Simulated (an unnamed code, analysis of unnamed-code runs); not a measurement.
# Na2WO4 (Fd-3m): Na_i (6-fold void), q = −1

Wanted: the geometry of Na_i (6-fold void) at charge −1 in Na2WO4 (Fd-3m), and the states that it brings. We take a cell of 56 host atoms with 1 Na put in.

Calculated with the unnamed code; plane-wave PAW DFT, PBEsol; relaxation and single points of a defect supercell at fixed charge in a uniform background.

## 1. Starting point

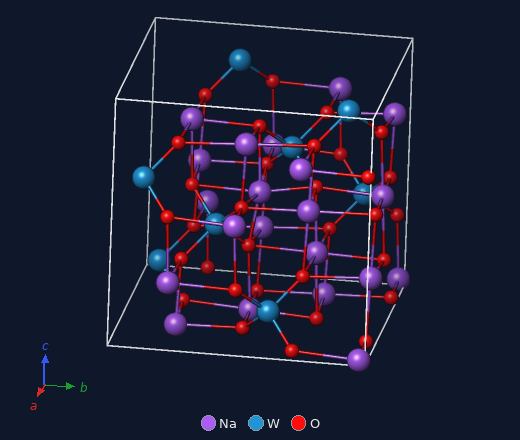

The starting structure, seen slightly off an axis (sodium purple, tungsten blue, oxygen red). Some periodic images of atoms are drawn too.

The cell holds 57 atoms: 17 Na, 8 W and 32 O. Its edges and angles: a = 9.109 Å, b = 9.109 Å, c = 9.109 Å, α = 90.0°, β = 90.0°, γ = 90.0°. It derives from Na2WO4 (space group Fd-3m). Nearest the centre at fractional (0.625, 0.398, 0.352): Na57 at 0.00 Å, O31 at 1.99 Å, O52 at 1.99 Å, W19 at 1.99 Å, W24 at 1.99 Å, O39 at 2.20 Å, O53 at 2.20 Å, O47 at 2.39 Å. The cell carries charge −1.

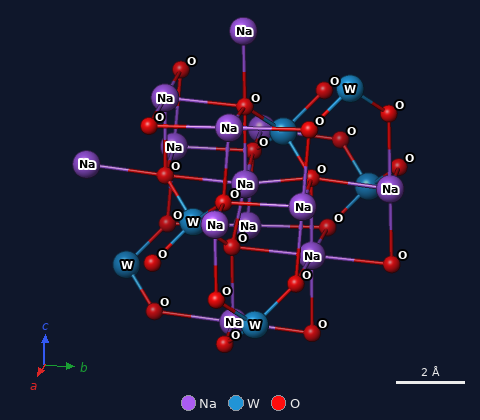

The atoms within 5 Å of the centre.

The host's dielectric constants go in as inputs: 2.87 for the electrons alone, 6.09 with the ions, from a response run on this crystal (DFPT, PBEsol) at that run's own cell.

The cell's shortest repeat is 9.1 Å.

## 2. Geometry, PBEsol

Each atom starts 0.05 Å or so off its site in a random direction: a symmetric start keeps its symmetry, and would miss off-centre moves and Jahn–Teller distortions. Forces are taken at the zone centre alone. The cell holds 1 electron more than the neutral one, with a uniform background that keeps it neutral on the whole.

The input, qm1.relax_smeared/input.yaml:

```yaml
crystal:
  lattice:
    - [9.1091061, 0.0, 0.0]
    - [0.0, 9.1091061, 0.0]
    - [0.0, 0.0, 9.1091061]
  atoms:
    - { symbol: Na, position: [0.125, 0.375, 0.375] }
    - { symbol: Na, position: [0.125, 0.875, 0.875] }
    - { symbol: Na, position: [0.625, 0.375, 0.875] }
    - { symbol: Na, position: [0.625, 0.875, 0.375] }
    - { symbol: Na, position: [0.375, 0.125, 0.375] }
    - { symbol: Na, position: [0.375, 0.625, 0.875] }
    - { symbol: Na, position: [0.875, 0.125, 0.875] }
    - { symbol: Na, position: [0.875, 0.625, 0.375] }
    - { symbol: Na, position: [0.375, 0.375, 0.125] }
    - { symbol: Na, position: [0.375, 0.875, 0.625] }
    - { symbol: Na, position: [0.875, 0.375, 0.625] }
    - { symbol: Na, position: [0.875, 0.875, 0.125] }
    - { symbol: Na, position: [0.125, 0.125, 0.125] }
    - { symbol: Na, position: [0.125, 0.625, 0.625] }
    - { symbol: Na, position: [0.625, 0.125, 0.625] }
    - { symbol: Na, position: [0.625, 0.625, 0.125] }
    - { symbol: W, position: [0.25, 0.25, 0.75] }
    - { symbol: W, position: [0.25, 0.75, 0.25] }
    - { symbol: W, position: [0.75, 0.25, 0.25] }
    - { symbol: W, position: [0.75, 0.75, 0.75] }
    - { symbol: W, position: [0.0, 0.0, 0.5] }
    - { symbol: W, position: [0.0, 0.5, 0.0] }
    - { symbol: W, position: [0.5, 0.0, 0.0] }
    - { symbol: W, position: [0.5, 0.5, 0.5] }
    - { symbol: O, position: [0.36328797, 0.13671203, 0.63671203] }
    - { symbol: O, position: [0.36328797, 0.63671203, 0.13671203] }
    - { symbol: O, position: [0.86328797, 0.13671203, 0.13671203] }
    - { symbol: O, position: [0.86328797, 0.63671203, 0.63671203] }
    - { symbol: O, position: [0.13671203, 0.36328797, 0.63671203] }
    - { symbol: O, position: [0.13671203, 0.86328797, 0.13671203] }
    - { symbol: O, position: [0.63671203, 0.36328797, 0.13671203] }
    - { symbol: O, position: [0.63671203, 0.86328797, 0.63671203] }
    - { symbol: O, position: [0.13671203, 0.13671203, 0.86328797] }
    - { symbol: O, position: [0.13671203, 0.63671203, 0.36328797] }
    - { symbol: O, position: [0.63671203, 0.13671203, 0.36328797] }
    - { symbol: O, position: [0.63671203, 0.63671203, 0.86328797] }
    - { symbol: O, position: [0.36328797, 0.36328797, 0.86328797] }
    - { symbol: O, position: [0.36328797, 0.86328797, 0.36328797] }
    - { symbol: O, position: [0.86328797, 0.36328797, 0.36328797] }
    - { symbol: O, position: [0.86328797, 0.86328797, 0.86328797] }
    - { symbol: O, position: [0.38671203, 0.11328797, 0.11328797] }
    - { symbol: O, position: [0.38671203, 0.61328797, 0.61328797] }
    - { symbol: O, position: [0.88671203, 0.11328797, 0.61328797] }
    - { symbol: O, position: [0.88671203, 0.61328797, 0.11328797] }
    - { symbol: O, position: [0.11328797, 0.38671203, 0.11328797] }
    - { symbol: O, position: [0.11328797, 0.88671203, 0.61328797] }
    - { symbol: O, position: [0.61328797, 0.38671203, 0.61328797] }
    - { symbol: O, position: [0.61328797, 0.88671203, 0.11328797] }
    - { symbol: O, position: [0.11328797, 0.11328797, 0.38671203] }
    - { symbol: O, position: [0.11328797, 0.61328797, 0.88671203] }
    - { symbol: O, position: [0.61328797, 0.11328797, 0.88671203] }
    - { symbol: O, position: [0.61328797, 0.61328797, 0.38671203] }
    - { symbol: O, position: [0.38671203, 0.38671203, 0.38671203] }
    - { symbol: O, position: [0.38671203, 0.88671203, 0.88671203] }
    - { symbol: O, position: [0.88671203, 0.38671203, 0.88671203] }
    - { symbol: O, position: [0.88671203, 0.88671203, 0.38671203] }
  supercell: [1, 1, 1]
  defects:
    - { interstitial: { symbol: Na, position: [0.625, 0.398085, 0.351915] } }
total_charge: -1
basis:
  ecutwfc: 420
  xc_grid: 2
hamiltonian:
  xc: pbesol
kpoints:
  mp_grid: { grid: [1, 1, 1] }
scf:
  occupations: { method: fermi_dirac, width: 0.01 }
  max_iter: 60
output:
  forces: true
  charged_corrections: { epsilon: 2.87, static_epsilon: 6.09 }
relax:
  f_tol: 0.01
  max_steps: 80
  random_displacement: { amplitude: 0.05, seed: 3670 }
checkpoint:
  write: "../qm1.relax_smeared.run"
  compress: false
  write_wavefunctions: true
  write_every: 100000
```

Launch:

```
$ dft run input.yaml --threads 4 --pin off --max-ram 7536MiB --backend cpu --events-out ev --progress --plain --runs-dir out
```

Numbers of over 12 decimals in the logs are rounded to 6 here.

What it wrote:

```text
[... repeated set-up lines and file paths are left out, and long positions are rounded to six places ...]
Engine: dft, aarch64-unknown-linux-gnu
Pseudopotentials: kind: paw
Pseudopotential: Na, paw, valence charge 9, recommended cutoff 420 eV (normal), Na.paw
Pseudopotential: W, paw, valence charge 14, recommended cutoff 420 eV (normal), W.paw
Pseudopotential: O, paw, valence charge 6, recommended cutoff 420 eV (normal), O.paw
Functional definition: PBEsol
  exchange = pbesol_x
  correlation = pbesol_c
Crystal: 57 atoms, lattice volume = 755.835 Å³
Basis set: ecut = 420 eV, 14771 PW (Γ), exchange–correlation on 128×128×128 points (8 copies of the dense FFT grid, shifted against one another)
Bands: 286, of which v1, the nominal top of the filled ones, is band 229 counted from 1 (228 counted from 0)
Symmetry: 1 space group operations
k-points: 1
Non-local potential: Na, projectors of the file, l = 0: 3, l = 1: 2, l = 2: 1
Non-local potential: W, projectors of the file, l = 0: 3, l = 1: 2, l = 2: 2, l = 3: 1
Non-local potential: O, projectors of the file, l = 0: 2, l = 1: 2, l = 2: 1
PAW form: soft (Blöchl's): semilocal exchange-correlation on the pseudo side does not see the compensation charge
PAW frozen core: Na, regenerated for the run's functional, and the local potential with it (the file was generated under x = pbe(κ = 0.804, μ = 0.219515), c = pbe(β = 0.066725))
PAW frozen core: W, regenerated for the run's functional, and the local potential with it (the file was generated under x = pbe(κ = 0.804, μ = 0.219515), c = pbe(β = 0.066725))
PAW frozen core: O, regenerated for the run's functional, and the local potential with it (the file was generated under x = pbe(κ = 0.804, μ = 0.219515), c = pbe(β = 0.066725))
PAW one-centre angular grid: Na, 110 points (default); XC on 64 Gauss nodes
PAW one-centre angular grid: W, 590 points (default); XC on 64 Gauss nodes
PAW one-centre angular grid: O, 110 points (default); XC on 64 Gauss nodes
Initial density: superposition of atomic densities (neutral atoms scaled as one to the charged cell's electrons: chi_scale 0, normalization atom), corrected by the library's trained network
Initial wavefunctions: pseudopotential atomic-orbital guess
Functional: x = pbesol(κ = 0.804, μ = 0.123457), c = pbesol(β = 0.046)
SCF iter   1: F=—  HF=-125111.234270 eV  |F-HF|=—  |Δ(HF+E_count)|=         —  Δρ=2.61e-2  dr2=8.27e0  ethr=1.77e-3  ⟨swp⟩=6.0  Hψ=956  notcnv=0  defer=38
preconditioner: auto → LDOS  [insulator: Δε(μ)=0.030 eV  Ē_g=16.228 eV  σ=0.010 eV  W_gap=0.63  n_scr=202 (ndim 8)  ℏωp=25.4 eV  f_vac=0.049  D(μ)=60.71/eV (n_scr^D=738)  ε∞_Penn≈3.5  β→1.0]
SCF iter   2: F=—  HF=-125111.113197 eV  |F-HF|=—  |Δ(HF+E_count)|=   1.21e-1  Δρ=2.71e-2  dr2=7.29e0  ethr=1.77e-3  ⟨swp⟩=2.0  Hψ=521  notcnv=0  defer=45
SCF iter   3: F=—  HF=-125110.550835 eV  |F-HF|=—  |Δ(HF+E_count)|=   5.62e-1  Δρ=7.28e-3  dr2=4.21e-1  ethr=1.59e-3  ⟨swp⟩=2.0  Hψ=344  notcnv=0  defer=45
SCF iter   4: F=—  HF=-125110.486293 eV  |F-HF|=—  |Δ(HF+E_count)|=   6.45e-2  Δρ=3.17e-3  dr2=1.20e-1  ethr=9.20e-5  ⟨swp⟩=3.0  Hψ=488  notcnv=0  defer=45
SCF iter   5: F=—  HF=-125110.480586 eV  |F-HF|=—  |Δ(HF+E_count)|=   5.71e-3  Δρ=2.32e-3  dr2=6.28e-2  ethr=2.62e-5  ⟨swp⟩=3.0  Hψ=361  notcnv=0  defer=45
SCF iter   6: F=—  HF=-125110.475361 eV  |F-HF|=—  |Δ(HF+E_count)|=   5.23e-3  Δρ=1.87e-3  dr2=3.09e-2  ethr=1.37e-5  ⟨swp⟩=2.0  Hψ=447  notcnv=0  defer=45
SCF iter   7: F=—  HF=-125110.473418 eV  |F-HF|=—  |Δ(HF+E_count)|=   1.94e-3  Δρ=1.19e-3  dr2=1.01e-2  ethr=6.74e-6  ⟨swp⟩=2.0  Hψ=481  notcnv=0  defer=45
SCF iter   8: F=—  HF=-125110.472202 eV  |F-HF|=—  |Δ(HF+E_count)|=   1.22e-3  Δρ=6.73e-4  dr2=4.78e-3  ethr=2.20e-6  ⟨swp⟩=2.0  Hψ=350  notcnv=0  defer=45
SCF iter   9: F=—  HF=-125110.471765 eV  |F-HF|=—  |Δ(HF+E_count)|=   4.37e-4  Δρ=5.33e-4  dr2=2.89e-3  ethr=1.04e-6  ⟨swp⟩=2.0  Hψ=338  notcnv=0  defer=45
SCF iter  10: F=—  HF=-125110.471603 eV  |F-HF|=—  |Δ(HF+E_count)|=   1.62e-4  Δρ=2.90e-4  dr2=1.01e-3  ethr=6.31e-7  ⟨swp⟩=2.0  Hψ=333  notcnv=0  defer=45
SCF iter  11: F=—  HF=-125110.479468 eV  |F-HF|=—  |Δ(HF+E_count)|=   7.87e-3  Δρ=3.40e-4  dr2=1.41e-3  ethr=2.21e-7  ⟨swp⟩=2.0  Hψ=380  notcnv=0  defer=45
SCF iter  12: F=—  HF=-125110.479406 eV  |F-HF|=—  |Δ(HF+E_count)|=   6.24e-5  Δρ=8.33e-5  dr2=5.71e-5  ethr=2.21e-7  ⟨swp⟩=2.0  Hψ=242  notcnv=0  defer=45
SCF iter  13: F=—  HF=-125110.479399 eV  |F-HF|=—  |Δ(HF+E_count)|=   7.26e-6  Δρ=4.54e-5  dr2=1.84e-5  ethr=1.25e-8  ⟨swp⟩=2.0  Hψ=340  notcnv=0  defer=45
SCF iter  14: F=—  HF=-125110.479398 eV  |F-HF|=—  |Δ(HF+E_count)|=   1.30e-6  Δρ=3.19e-5  dr2=8.98e-6  ethr=4.02e-9  ⟨swp⟩=2.0  Hψ=340  notcnv=0  defer=45
SCF iter  15: F=-125110.479395 eV  HF=-125110.479396 eV  |F-HF|=9.45e-7  |Δ(HF+E_count)|=   1.58e-6  Δρ=1.21e-5  dr2=1.27e-6  ethr=5.46e-10  ⟨swp⟩=3.0  Hψ=880  notcnv=0
SCF 1 converged in 15 iterations: F = -125110.479395 eV  dr2 = 1.27e-6
  greatest PAW one-centre occupation: 1.021 electrons in one spin orbital (limit 2), on the Na atom at site 56 (counted from 0), in its partial waves of l = 1
relax step   1: F+E_penalty+E_count = -125110.47939502 eV  Δ(F+E_penalty+E_count) = +0.000e0 eV  max|allowed force component| = 1.113e1 eV/Å  Δτ_max = 0.0000 Å  (15 SCF iters, dr2 threshold 2.50e-6 eV, accepted)
[... the SCF cycles and remarks between the steps are left out from here to the last step ...]
relax step   2: F+E_penalty+E_count = -125114.23311126 eV  Δ(F+E_penalty+E_count) = -3.754e0 eV  max|allowed force component| = 2.979e0 eV/Å  Δτ_max = 0.1947 Å  (11 SCF iters, dr2 threshold 1.00e-4 eV, accepted)
relax step   3: F+E_penalty+E_count = -125115.78016068 eV  Δ(F+E_penalty+E_count) = -1.547e0 eV  max|allowed force component| = 7.541e-1 eV/Å  Δτ_max = 0.1949 Å  (8 SCF iters, dr2 threshold 1.00e-4 eV, accepted)
relax step   4: F+E_penalty+E_count = -125116.19112184 eV  Δ(F+E_penalty+E_count) = -4.110e-1 eV  max|allowed force component| = 4.241e-1 eV/Å  Δτ_max = 0.1640 Å  (10 SCF iters, dr2 threshold 3.64e-5 eV, accepted)
relax step   5: F+E_penalty+E_count = -125116.40548962 eV  Δ(F+E_penalty+E_count) = -2.144e-1 eV  max|allowed force component| = 2.336e-1 eV/Å  Δτ_max = 0.1274 Å  (9 SCF iters, dr2 threshold 1.15e-5 eV, accepted)
relax step   6: F+E_penalty+E_count = -125116.42450611 eV  Δ(F+E_penalty+E_count) = -1.902e-2 eV  max|allowed force component| = 1.322e-1 eV/Å  Δτ_max = 0.0225 Å  (8 SCF iters, dr2 threshold 1.66e-5 eV, accepted)
[...]
relax step  16: F+E_penalty+E_count = -125116.66339009 eV  Δ(F+E_penalty+E_count) = -8.116e-2 eV  max|allowed force component| = 1.662e-1 eV/Å  Δτ_max = 0.1951 Å  (7 SCF iters, dr2 threshold 8.09e-5 eV, accepted)
relax step  17: F+E_penalty+E_count = -125116.74963607 eV  Δ(F+E_penalty+E_count) = -8.625e-2 eV  max|allowed force component| = 1.276e-1 eV/Å  Δτ_max = 0.1931 Å  (8 SCF iters, dr2 threshold 9.26e-6 eV, accepted)
relax step  18: F+E_penalty+E_count = -125116.83935732 eV  Δ(F+E_penalty+E_count) = -8.972e-2 eV  max|allowed force component| = 2.532e-1 eV/Å  Δτ_max = 0.1955 Å  (9 SCF iters, dr2 threshold 5.45e-6 eV, accepted)
relax step  19: F+E_penalty+E_count = -125116.89392913 eV  Δ(F+E_penalty+E_count) = -5.457e-2 eV  max|allowed force component| = 3.654e-1 eV/Å  Δτ_max = 0.1950 Å  (7 SCF iters, dr2 threshold 3.78e-5 eV, accepted)
relax step  20: F+E_penalty+E_count = -125116.98162794 eV  Δ(F+E_penalty+E_count) = -8.770e-2 eV  max|allowed force component| = 1.908e-1 eV/Å  Δτ_max = 0.2000 Å  (7 SCF iters, dr2 threshold 1.00e-4 eV, accepted)
relax step  21: F+E_penalty+E_count = -125116.99656622 eV  Δ(F+E_penalty+E_count) = -1.494e-2 eV  max|allowed force component| = 3.035e-1 eV/Å  Δτ_max = 0.1990 Å  (8 SCF iters, dr2 threshold 9.93e-6 eV, accepted)
relax step  22: F+E_penalty+E_count = -125117.03192983 eV  Δ(F+E_penalty+E_count) = -3.536e-2 eV  max|allowed force component| = 1.334e-1 eV/Å  Δτ_max = 0.0935 Å  (6 SCF iters, dr2 threshold 2.51e-5 eV, accepted)
relax step  23: F+E_penalty+E_count = -125117.03926075 eV  Δ(F+E_penalty+E_count) = -7.331e-3 eV  max|allowed force component| = 3.585e-2 eV/Å  Δτ_max = 0.0397 Å  (7 SCF iters, dr2 threshold 3.44e-6 eV, accepted)
relax step  24: F+E_penalty+E_count = -125117.04055743 eV  Δ(F+E_penalty+E_count) = -1.297e-3 eV  max|allowed force component| = 2.180e-2 eV/Å  Δτ_max = 0.0557 Å  (8 SCF iters, accepted)
relax step  25: F+E_penalty+E_count = -125117.04101101 eV  Δ(F+E_penalty+E_count) = -4.536e-4 eV  max|allowed force component| = 2.138e-2 eV/Å  Δτ_max = 0.0086 Å  (8 SCF iters, accepted)
relax step  26: F+E_penalty+E_count = -125117.04123224 eV  Δ(F+E_penalty+E_count) = -2.212e-4 eV  max|allowed force component| = 1.176e-2 eV/Å  Δτ_max = 0.0095 Å  (8 SCF iters, dr2 threshold 1.69e-7 eV, accepted)
SCF iter   1: F=—  HF=-125117.041404 eV  |F-HF|=—  |Δ(HF+E_count)|=         —  Δρ=2.71e-4  dr2=3.66e-4  ethr=9.71e-7  ⟨swp⟩=4.0  Hψ=585  notcnv=0  defer=47
SCF iter   2: F=—  HF=-125117.041347 eV  |F-HF|=—  |Δ(HF+E_count)|=   5.75e-5  Δρ=1.49e-4  dr2=9.39e-5  ethr=7.98e-8  ⟨swp⟩=2.0  Hψ=331  notcnv=0  defer=47
SCF iter   3: F=—  HF=-125117.041279 eV  |F-HF|=—  |Δ(HF+E_count)|=   6.81e-5  Δρ=8.82e-5  dr2=5.90e-5  ethr=2.05e-8  ⟨swp⟩=2.0  Hψ=458  notcnv=0  defer=47
SCF iter   4: F=—  HF=-125117.041268 eV  |F-HF|=—  |Δ(HF+E_count)|=   1.10e-5  Δρ=1.37e-5  dr2=1.30e-6  ethr=1.29e-8  ⟨swp⟩=2.0  Hψ=363  notcnv=0  defer=47
SCF iter   5: F=—  HF=-125117.041268 eV  |F-HF|=—  |Δ(HF+E_count)|=   4.58e-7  Δρ=7.32e-6  dr2=3.24e-7  ethr=2.85e-10  ⟨swp⟩=2.0  Hψ=419  notcnv=0  defer=47
SCF iter   6: F=—  HF=-125117.041268 eV  |F-HF|=—  |Δ(HF+E_count)|=   6.30e-8  Δρ=4.13e-6  dr2=1.40e-7  ethr=2.18e-11  ⟨swp⟩=4.0  Hψ=861  notcnv=0
SCF iter   7: F=-125117.041268 eV  HF=-125117.041268 eV  |F-HF|=1.48e-9  |Δ(HF+E_count)|=   7.89e-9  Δρ=8.44e-7  dr2=5.92e-9  ethr=2.18e-11  ⟨swp⟩=4.0  Hψ=730  notcnv=0
SCF 27 converged in 7 iterations: F = -125117.041268 eV  dr2 = 5.92e-9
relax step  27: F+E_penalty+E_count = -125117.04126813 eV  Δ(F+E_penalty+E_count) = -3.588e-5 eV  max|allowed force component| = 6.788e-3 eV/Å  Δτ_max = 0.0048 Å  (7 SCF iters, accepted)
NSCF: frozen V_eff on 1 k-points
the band table was solved once a step of the walk had ended and its energy, with any forces and stress, was formed, with the checks that follow a solve (1039 applications of the Hamiltonian). They found nothing against the state; [...]
SCF converged after 7 iterations
Free energy (F): -125117.041268 eV
Harris-Foulkes:  -125117.041268 eV  (|F-HF|=1.48e-9)
Internal energy: -125117.041267 eV  (E = F + TS)
E sigma→0 (E₀):  -125117.041268 eV
Entropy (-TS):   -0.000001 eV (-0.000 meV/atom)
Fermi energy:    9.352542 eV
--- Per-component energies (eV) ---
  E_band       = -5889.961044
  E_kinetic    = 11238.593523
  E_local      = -41062.402288  (includes V_loc(G=0)·N_el)
  E_nonlocal   = 3541.037028
  E_hartree    = 14469.470220
  E_xc         = -5102.901376
  E_vxc        = -5738.513633  (∫ρ·V_xc dr)
  E_paw        = -76664.314108  (= ΣΔE_a)
  E_vpaw       = -2807.693035  (= ΣTr[D̂ρ^β])
  E_aug_tail   = 0.077293  (compensation charges beyond the density's cutoff)
  E_ewald      = -31540.434903
  E_core_change = 3.833345  (= ΣΔE_core)
  E_smearing   = -0.000001  (= −TS)
  E_closure    = -0.000000  (closes the sum)
  E_deformation_potential = -14.543803  (in the stress; not in F)
  Σ components = -125117.041268   (vs F -125117.041268, Δ=0.00e0)
--- Forces (eV/Å), atoms counted from 1 ---
  atom   1  Na    -0.00119409     0.00126716    -0.00139700
  atom   2  Na    -0.00083032    -0.00008994     0.00068130
  [... 13 atoms left out ...]
  atom  16  Na     0.00033087    -0.00049357    -0.00106492
  [... 2 atoms left out ...]
  atom  19  W      0.00092401    -0.00068870     0.00007120
  [... 4 atoms left out ...]
  atom  24  W      0.00459557    -0.00324213     0.00162539
  [... 6 atoms left out ...]
  atom  31  O     -0.00020880     0.00022927    -0.00101175
  [... 3 atoms left out ...]
  atom  35  O      0.00045038     0.00018916     0.00088583
  [... 3 atoms left out ...]
  atom  39  O      0.00082419    -0.00069083     0.00209834
  [... 7 atoms left out ...]
  atom  47  O     -0.00361524     0.00278615    -0.00114975
  [... 4 atoms left out ...]
  atom  52  O      0.00055619     0.00155768    -0.00274271
  atom  53  O      0.00049385     0.00081502    -0.00204055
  [... 3 atoms left out ...]
  atom  57  Na    -0.00004872    -0.00006603    -0.00028622
  max |Σ_I F_I| component: 2.60e-5 eV/Å
--- Charged-cell corrections in eV (Makov–Payne, q = -1.000 e, ε = 6.090) ---
  F (periodic)     = -125117.041268  (uncorrected; the corrections below are reported, never added to it)
  E_corr1          = +0.368242  (monopole, q²α_M/2εL)
  F Makov-Payne    = -125116.673026  (F + E_corr1; no measured alignment; for a localised charge, not one spread in a band: unchecked)
  no potential alignment in this run, which stands beside a crystal: run the host's input off dft write-host-input, and read the two finished runs by dft place-levels (neither reads a slab, a wire or a sheet, whose cell leaves a vacuum)
--- Band table (eV) ---
  k-point 0: bands = ["-68.2803", "-68.2788", "-68.2727", "-68.2723", [... 278 left out ...] "14.5167", "14.5277", "14.5739", "14.7110"]
--- Relaxed structure (27 steps of the walk, 26 accepted, 0 SCFs on fresh bases) ---
  F+E_penalty+E_count = -125117.04126813 eV   max|allowed force component| = 6.788e-3 eV/Å
  atoms:
    - { symbol: Na, position: [0.114630, 0.377166, 0.380158] }
    - { symbol: Na, position: [0.121279, 0.871887, 0.874098] }
    [... 13 atoms left out ...]
    - { symbol: Na, position: [0.628366, 0.625033, 0.108393] }
    [... 2 atoms left out ...]
    - { symbol: W, position: [0.744306, 0.216766, 0.244892] }
    [... 4 atoms left out ...]
    - { symbol: W, position: [0.464627, 0.495460, 0.502790] }
    [... 6 atoms left out ...]
    - { symbol: O, position: [0.645319, 0.360842, 0.153789] }
    [... 3 atoms left out ...]
    - { symbol: O, position: [0.618656, 0.114891, 0.354457] }
    [... 3 atoms left out ...]
    - { symbol: O, position: [0.866234, 0.308075, 0.368904] }
    [... 7 atoms left out ...]
    - { symbol: O, position: [0.610161, 0.397526, 0.592992] }
    [... 4 atoms left out ...]
    - { symbol: O, position: [0.555732, 0.617418, 0.378499] }
    - { symbol: O, position: [0.363222, 0.369024, 0.393661] }
    [... 3 atoms left out ...]
    - { symbol: Na, position: [0.771801, 0.523636, 0.377180] }
```

Wall time 2.2 min (4 threads of Arm Neoverse V1, shared host); peak memory 0.99 GiB.

[end of part 1 of 2]

[Logs are printed without paths, hosts, clocks, repeated set-up lines and the standing remarks that a program may print on its own settings, such as how far it seeks lower states.]

[Hosts, paths, dates, database ids (printed as entryN), source tags and the programs' standing remarks are cut or masked in the printed files.]

[A defect's name tells the site on which it was built; relaxed atoms can leave that site.]

[For some hosts the program warned that the k-mesh of the response run may be too coarse for force constants and the static dielectric constant; such warnings are not shown here.]
